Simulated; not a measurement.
# Atoms in SiP₂O₇

SiP₂O₇ in the monoclinic space group P2₁/c, with a = 4.730 Å, b = 12.028 Å, c = 8.916 Å and β = 120.9°. This is the relaxed structure, by r²SCAN.

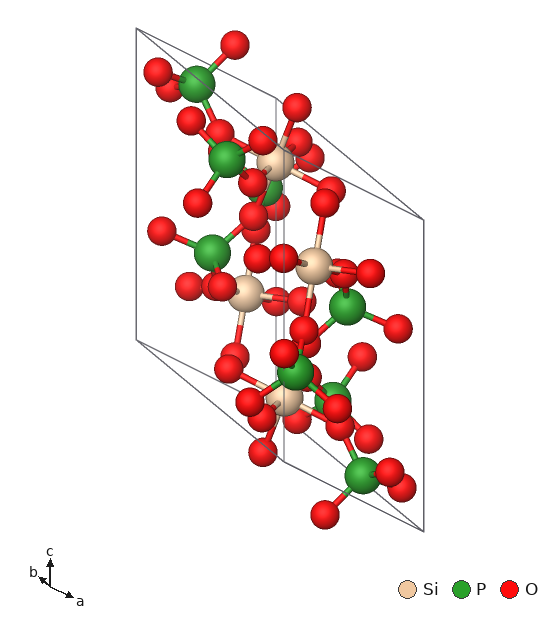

The frame is the conventional cell. Atoms beyond the cell are drawn where they complete the neighbours of those inside.

Each Si has six O neighbours, 1.74–1.78 Å away, at the corners of an octahedron. Around each P lie four O, at the corners of a distorted tetrahedron, 1.50–1.60 Å away. No two SiO₆ octahedra have an atom in common. The PO₄ tetrahedra share corners with one another. The bonds link all atoms into one three-dimensional net.

The conventional cell holds 4 formula units in 435.4 Å³, which makes a density of 3.08 g/cm³. The structure is taken as given: this run doesn't tell whether it is the form that the compound takes at room conditions.

Cost of the run (cell relaxation, r2SCAN, SiP2O7, 40 atoms, k-mesh 7×3×4, cutoff 500 eV): 7.1 min of wall time on 4 threads of Arm Neoverse V2, shared host.
